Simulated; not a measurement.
# Formation energy and levels of the substitutional impurity Y_Mg in MgO (Fm-3m)

Aim: at which Fermi levels does Y_Mg in MgO (Fm-3m) change its charge? The model is a cell of 54 host atoms with 1 Mg taken out and 1 Y put in.

Method: place-levels on r2SCAN runs: charge-transition levels and formation energies with image-charge correction and potential alignment at the atomic sites; PAW set soft_1.

**What experiment says.**

“Electronic structure of alkaline earth and post-transition metal oxides” (2009, arxiv:0908.1581) quotes from earlier work for MgO, rocksalt (bulk crystal): band gap (literature experimental gap) 7.83 eV [Literature value based on experiment; other listed experimental values range from 7.7 to …].

### Step 1. The structure

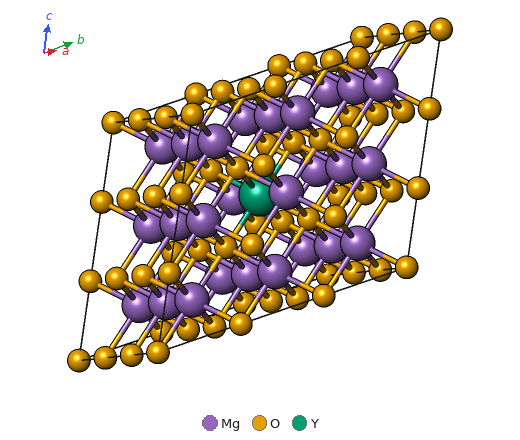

The cell as given, slightly off an axis (magnesium purple, oxygen orange, yttrium teal). Bonds to atoms that aren't drawn are left out. Some periodic images of atoms are drawn too.

The cell holds 54 atoms: 26 Mg, 27 O and 1 Y. Cell: a = 8.925 Å, b = 8.925 Å, c = 8.925 Å, α = 60.0°, β = 60.0°, γ = 60.0°. It derives from MgO (space group Fm-3m). Nearest the centre at fractional (0.667, 0.667, 0.333): Y51 at 0.00 Å, O28 at 2.10 Å, O44 at 2.10 Å, O32 at 2.10 Å, O34 at 2.10 Å, O46 at 2.10 Å, O50 at 2.10 Å, Mg9 at 2.98 Å.

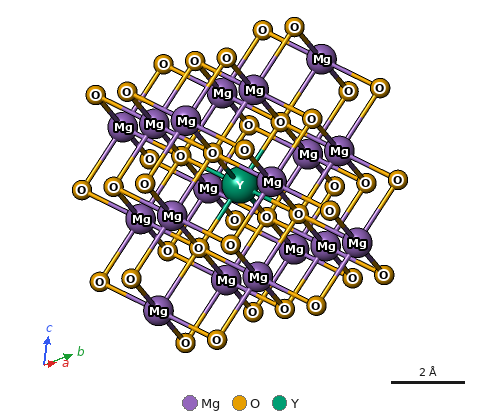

The atoms within 5 Å of the centre.

Known beforehand: the electronic dielectric constant, 3.24, and the static one, 10.37, from a response run on this crystal (DFPT, PBEsol) at that run's own cell.

The cell's shortest repeat is 8.9 Å.

### Step 2. Charge states

Levels follow from differences of total energies between charge states, each relaxed by itself.

Each atom starts 0.05 Å or so off its site in a random direction: a symmetric start keeps its symmetry, and would miss off-centre moves and Jahn–Teller distortions. Forces are taken at one point at (¼, ¼, ¼). The cell holds 1 electron more than the neutral one, with a uniform background that keeps it neutral on the whole.

The sampling was tested on the host first: at the k-points planned (1x1x1 shifted 0.25 0.25 0.25) its energy lies 0.020 eV an atom from the dense-mesh value, under the bound of 0.02 eV set for this test; that bounds the host's error, not the defect's.

One of the inputs; charge, spin and start change from state to state.

qm1.relax/input.yaml

```yaml
crystal:
  lattice:
    - [0.0, 6.31124291, 6.31124291]
    - [6.31124291, 0.0, 6.31124291]
    - [6.31124291, 6.31124291, 0.0]
  atoms:
    - { symbol: Mg, position: [0.0, 0.0, 0.0] }
    - { symbol: O, position: [0.16666667, 0.16666667, 0.16666667] }
    - { symbol: Mg, position: [0.0, 0.0, 0.33333333] }
    - { symbol: O, position: [0.16666667, 0.16666667, 0.5] }
    - { symbol: Mg, position: [0.0, 0.0, 0.66666667] }
    - { symbol: O, position: [0.16666667, 0.16666667, 0.83333333] }
    - { symbol: Mg, position: [0.0, 0.33333333, 0.0] }
    - { symbol: O, position: [0.16666667, 0.5, 0.16666667] }
    - { symbol: Mg, position: [0.0, 0.33333333, 0.33333333] }
    - { symbol: O, position: [0.16666667, 0.5, 0.5] }
    - { symbol: Mg, position: [0.0, 0.33333333, 0.66666667] }
    - { symbol: O, position: [0.16666667, 0.5, 0.83333333] }
    - { symbol: Mg, position: [0.0, 0.66666667, 0.0] }
    - { symbol: O, position: [0.16666667, 0.83333333, 0.16666667] }
    - { symbol: Mg, position: [0.0, 0.66666667, 0.33333333] }
    - { symbol: O, position: [0.16666667, 0.83333333, 0.5] }
    - { symbol: Mg, position: [0.0, 0.66666667, 0.66666667] }
    - { symbol: O, position: [0.16666667, 0.83333333, 0.83333333] }
    - { symbol: Mg, position: [0.33333333, 0.0, 0.0] }
    - { symbol: O, position: [0.5, 0.16666667, 0.16666667] }
    - { symbol: Mg, position: [0.33333333, 0.0, 0.33333333] }
    - { symbol: O, position: [0.5, 0.16666667, 0.5] }
    - { symbol: Mg, position: [0.33333333, 0.0, 0.66666667] }
    - { symbol: O, position: [0.5, 0.16666667, 0.83333333] }
    - { symbol: Mg, position: [0.33333333, 0.33333333, 0.0] }
    - { symbol: O, position: [0.5, 0.5, 0.16666667] }
    - { symbol: Mg, position: [0.33333333, 0.33333333, 0.33333333] }
    - { symbol: O, position: [0.5, 0.5, 0.5] }
    - { symbol: Mg, position: [0.33333333, 0.33333333, 0.66666667] }
    - { symbol: O, position: [0.5, 0.5, 0.83333333] }
    - { symbol: Mg, position: [0.33333333, 0.66666667, 0.0] }
    - { symbol: O, position: [0.5, 0.83333333, 0.16666667] }
    - { symbol: Mg, position: [0.33333333, 0.66666667, 0.33333333] }
    - { symbol: O, position: [0.5, 0.83333333, 0.5] }
    - { symbol: Mg, position: [0.33333333, 0.66666667, 0.66666667] }
    - { symbol: O, position: [0.5, 0.83333333, 0.83333333] }
    - { symbol: Mg, position: [0.66666667, 0.0, 0.0] }
    - { symbol: O, position: [0.83333333, 0.16666667, 0.16666667] }
    - { symbol: Mg, position: [0.66666667, 0.0, 0.33333333] }
    - { symbol: O, position: [0.83333333, 0.16666667, 0.5] }
    - { symbol: Mg, position: [0.66666667, 0.0, 0.66666667] }
    - { symbol: O, position: [0.83333333, 0.16666667, 0.83333333] }
    - { symbol: Mg, position: [0.66666667, 0.33333333, 0.0] }
    - { symbol: O, position: [0.83333333, 0.5, 0.16666667] }
    - { symbol: Mg, position: [0.66666667, 0.33333333, 0.33333333] }
    - { symbol: O, position: [0.83333333, 0.5, 0.5] }
    - { symbol: Mg, position: [0.66666667, 0.33333333, 0.66666667] }
    - { symbol: O, position: [0.83333333, 0.5, 0.83333333] }
    - { symbol: Mg, position: [0.66666667, 0.66666667, 0.0] }
    - { symbol: O, position: [0.83333333, 0.83333333, 0.16666667] }
    - { symbol: "Y", position: [0.66666667, 0.66666667, 0.33333333] }
    - { symbol: O, position: [0.83333333, 0.83333333, 0.5] }
    - { symbol: Mg, position: [0.66666667, 0.66666667, 0.66666667] }
    - { symbol: O, position: [0.83333333, 0.83333333, 0.83333333] }
  host:
    repeats: [3, 3, 3]
    atoms:
      - { symbol: Mg, position: [0.0, 0.0, 0.0] }
      - { symbol: O, position: [0.5, 0.5, 0.5] }
total_charge: -1
basis:
  ecutwfc: 500
  xc_grid: 2
hamiltonian:
  xc: r2scan
  pseudopotentials: { kind: paw, paw: { folder: soft_1 } }
kpoints:
  mp_grid: { grid: [1, 1, 1], shift: [0.25, 0.25, 0.25] }
scf:
  occupations: { method: fixed }
  max_iter: 100
output:
  forces: true
  charged_corrections:
    epsilon: 3.24
    static_epsilon: 10.37
    defect_position: [0.666667, 0.666667, 0.333333]
relax:
  f_tol: 0.02
  max_steps: 80
  random_displacement: { amplitude: 0.05, seed: 940 }
checkpoint:
  write: "../qm1.relax.run"
  compress: false
  write_wavefunctions: true
  write_every: 100000
```

Command:

```console
> dft run input.yaml --threads 4 --pin off --max-ram 7536MiB --backend cpu --events-out ev --progress --plain --runs-dir out
```

Defect states can disperse in a cell of this size, so the energy is taken again at a 2×2×2 shifted mesh, on the relaxed structure.

The run of this state that the levels use, under r2SCAN:

qm1.point/input.yaml

```yaml
crystal:
  checkpoint: "../qm1.relax.run"
  host: checkpoint
total_charge: -1
basis:
  ecutwfc: 500
  xc_grid: 2
hamiltonian:
  xc: r2scan
  pseudopotentials: { kind: paw, paw: { folder: soft_1 } }
kpoints:
  mp_grid: { grid: [2, 2, 2], shift: [0.5, 0.5, 0.5] }
scf:
  occupations: { method: fermi_dirac, width: 0.01 }
  max_iter: 100
output:
  forces: true
  eigenvalues: true
  charged_corrections:
    epsilon: 3.24
    static_epsilon: 10.37
    defect_position: [0.666667, 0.666667, 0.333333]
  eigenstates: { localisation: true }
  populations: true
  band_densities: [{ bands: [v1, v1] }, { bands: [c1, c1] }]
  write_density: true
  write_potential: true
  volumetric_format: npy
  elf: true
checkpoint:
  read: "../qm1.relax.run"
  write: "../qm1.point.run"
  compress: false
  write_wavefunctions: false
  write_every: 100000
```

Relaxations under r2SCAN at one point at (¼, ¼, ¼); times on 4 threads of Arm Neoverse V2, shared host:

```csv
charge,moment (μB),occupations,outcome,steps,largest displacement against the far atoms (Å),time
−1,0,fixed,converged,5,0.08,52 s
0,1,fixed,converged,4,0.08,1.7 min
+1,0,fixed,converged,5,0.08,48 s
−1,2,fixed,converged,10,0.16,5.2 min
```

Single points under r2SCAN at a 2×2×2 shifted mesh; times on 4 threads of Arm Neoverse V2, shared host:

```csv
charge,moment (μB),occupations,outcome,time
−1,0,fermi-dirac,converged,65 s
0,1,fermi-dirac,converged,9.2 min
+1,0,fermi-dirac,converged,50 s
−1,2,fermi-dirac,converged,3.3 min
```

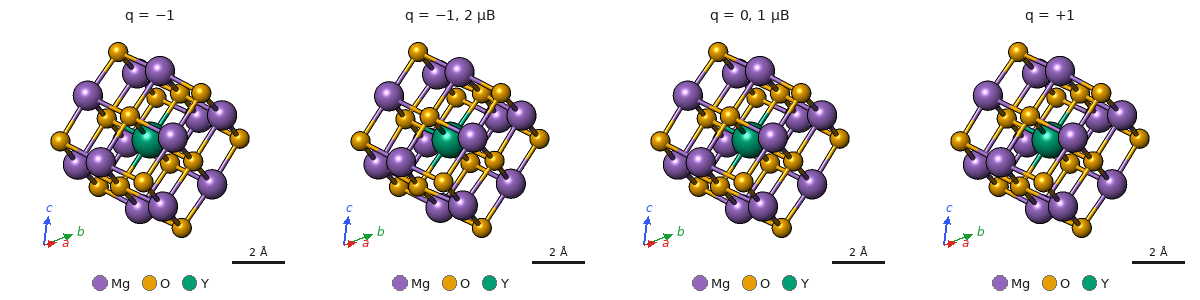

The structures near the centre after relaxation with r2SCAN, by charge.

Distances (Å) from Y51 to the nearest atoms after relaxation with r2SCAN:

```csv
charge,moment (μB),1.,2.,3.,4.,5.,6.
−1,0,O 2.19,O 2.19,O 2.19,O 2.19,O 2.19,O 2.19
−1,2,O 2.25,O 2.25,O 2.25,O 2.25,O 2.26,O 2.26
0,1,O 2.18,O 2.18,O 2.18,O 2.18,O 2.18,O 2.18
+1,0,O 2.18,O 2.18,O 2.18,O 2.18,O 2.18,O 2.18
```

### Step 3. place-levels, r2SCAN

A charged cell interacts with its images and the background, and its potential has another zero than the host's. place-levels removes the first by a point-charge model, screened by the static dielectric constant since the ions have relaxed around the charge, and the second by comparing potentials at atoms far from the defect.

The host is a run of the defect-free crystal in the same cutoffs, grids and k-points, so that basis and sampling errors cancel in part in the differences. The host is run in a cell of 2 atoms on a matching mesh. Its band edges are searched through the zone by a band path, so the gap is smaller than, or equal to, that on the mesh. Chemical potentials are energies per atom of Mg (hcp) and Y (hcp), run with the same functional and cutoff.

levels.point.yaml

```yaml
host:
  run: host.point.run
states: [qm1.point.run, q0_M1.point.run, qp1.point.run, qm1_M2.point.run]
geometry_from:
  qm1.point.run: qm1.relax.run
  q0_M1.point.run: q0_M1.relax.run
  qp1.point.run: qp1.relax.run
  qm1_M2.point.run: qm1_M2.relax.run
chemical_potentials:
  Mg:
    energy: -1926.407918
    dataset: "<sha256 of the dataset>"
  "Y":
    energy: -3859.72699
    dataset: "<sha256 of the dataset>"
epsilon: 3.24
static_epsilon: 10.37
vertical:
  - { from: qm1.point.run, to: qm1.point_neutral.run }
  - { from: qp1.point.run, to: qp1.point_neutral.run }
  - { from: qm1_M2.point.run, to: qm1_M2.point_neutral.run }
```

Command:

```console
> dft place-levels levels.point.yaml -- --threads 4 --pin off --max-ram 7536MiB
```

Numbers of over 12 decimals in the logs are rounded to 6 here.

Output:

```text
[... repeated set-up lines and file paths are left out, and long positions are rounded to six places ...]
(+1/0) 5.678 eV above the valence edge (+6.521 eV without the band-filling correction), 0.000 eV under the conduction edge
(0/-1) 5.963 eV above the valence edge (+6.731 eV without the band-filling correction), in the conduction band
formation energy of charge +1: -2.811 eV with the Fermi level at the valence edge
formation energy of charge 0: +2.866 eV with the Fermi level at the valence edge
formation energy of charge -1: +8.829 eV with the Fermi level at the valence edge
vertical -1 to 0: no energy, since no alignment is typed
  the change from vertical[0].from (qm1.point.run) to vertical[0].to (qm1.point_neutral.run): by its potential at epsilon 3.24 it stands at 0.167 0.166 0.834, with an rms radius of about 4.0 Å (2.3 2.3 2.3 Å across the planes of the cell's vectors); [...]
vertical +1 to 0: no energy, since no alignment is typed
  the change from vertical[1].from (qp1.point.run) to vertical[1].to (qp1.point_neutral.run): by its potential at epsilon 3.24 it stands at 0.668 0.666 0.333, with an rms radius of about 3.0 Å (1.7 1.7 1.7 Å across the planes of the cell's vectors); [...]
vertical -1 to 0: no energy, since no alignment is typed
  the change from vertical[2].from (qm1_M2.point.run) to vertical[2].to (qm1_M2.point_neutral.run): by its potential at epsilon 3.24 it stands at 0.667 0.667 0.334, with an rms radius of about 3.3 Å (1.8 1.8 2.0 Å across the planes of the cell's vectors); [...]
  edges by r2scan, gap 5.678 eV; the host is sampled to repeats of 17.85 Å
  the defect's cells are sampled to repeats of 17.85 Å, like sampling
  charge +1: -69398.5245 eV with its correction of +0.649 eV, at epsilon 10.37, aligned at sites: +0.3966 eV, mean over 21 atomic sites at or beyond 4.46 Å from the defect at [0.6667, 0.6667, 0.3333], with +0.000000 for the charge's moments and without [...]
  charge 0: +0.000 eV for its dipole among its images, +0.000 omitted
  states[1] (q0_M1.point.run): levels filled in part (TS 0.006 eV): its energy is of no whole electron's
  charge -1: -69369.9032 eV with its correction of -0.181 eV, at epsilon 10.37, aligned at sites: +0.4329 eV, mean over 21 atomic sites at or beyond 4.46 Å from the defect at [0.6667, 0.6667, 0.3333], with +0.000000 for the charge's moments and without [...]
  charge -1: states[0] (qm1.point.run) stands 0.243 eV higher, with a moment of 0.00 μB against 2.00
  states[0] (qm1.point.run): levels filled in part (TS 0.004 eV): its energy is of no whole electron's
  of states[2] (qp1.point.run): it parts from the run at its places by a charge that spreads by about 1.7 Å along one vector (1.3 Å or more is wide), by its potential at epsilon 3.24, taken for that of held ions (one typed too small widens it), where the cell [...]
  of states[1] (q0_M1.point.run): a band-filling correction moves a carrier to the host's band edge, which changes its energy by -0.843 eV; [...]
  of states[3] (qm1_M2.point.run): how wide its charge is, is not read beside other atoms or cores, and a band state would take no correction. [...]
  of states[0] (qm1.point.run): how wide its charge is, is not read beside other atoms or cores, and a band state would take no correction. [...]
  vertical[0].from (qm1.point.run): levels filled in part (TS 0.004 eV): its energy is of no whole electron's
  of vertical[0].from (qm1.point.run): it parts from the run at its places by a charge that spreads by about 2.3 Å along one vector (1.3 Å or more is wide), by its potential at epsilon 3.24, taken for that of held ions (one typed too small widens it), where [...]
  vertical[0].to (qm1.point_neutral.run): levels filled in part (TS 0.006 eV): its energy is of no whole electron's
  of vertical[0].to (qm1.point_neutral.run): its moments are held at its close (magnetization.spin_locking), by a field of 0.416 eV a Bohr magneton, and its energy and levels are of the state that this holds: a run that lets them go can end lower; [...]
  of vertical[1].from (qp1.point.run): it parts from the run at its places by a charge that spreads by about 1.7 Å along one vector (1.3 Å or more is wide), by its potential at epsilon 3.24, taken for that of held ions (one typed too small widens it), where [...]
  vertical[1].to (qp1.point_neutral.run): levels filled in part (TS 0.006 eV): its energy is of no whole electron's
  of vertical[1].to (qp1.point_neutral.run): its moments are held at its close (magnetization.spin_locking), by a field of 0.423 eV a Bohr magneton, and its energy and levels are of the state that this holds: a run that lets them go can end lower; [...]
  of vertical[2].from (qm1_M2.point.run): its moments are held at its close (magnetization.spin_locking), by a field of 0.418 eV a Bohr magneton, and its energy and levels are of the state that this holds: a run that lets them go can end lower; [...]
  of vertical[2].to (qm1_M2.point_neutral.run): it set out from the moments of a save, which an earlier run chose (saved_moments_taken); stability_check_not_made
```

Elapsed: 0.39 s, on 4 threads of Arm Neoverse V2, shared host.

(Continued in part 2 of 2.)

[Logs are printed without paths, hosts, clocks, repeated set-up lines and the standing remarks that a program may print on its own settings, such as how far it seeks lower states.]

[Hosts, paths, dates, database ids (printed as entryN), source tags and the programs' standing remarks are cut or masked in the printed files.]

[Where a table of states has a column of steps, it counts the stored structures, which are thinned; the runs took as many ionic steps or more.]

[A defect's name tells the site on which it was built; relaxed atoms can leave that site.]

[For some hosts the program warned that the k-mesh of the response run may be too coarse for force constants and the static dielectric constant; such warnings are not shown here.]
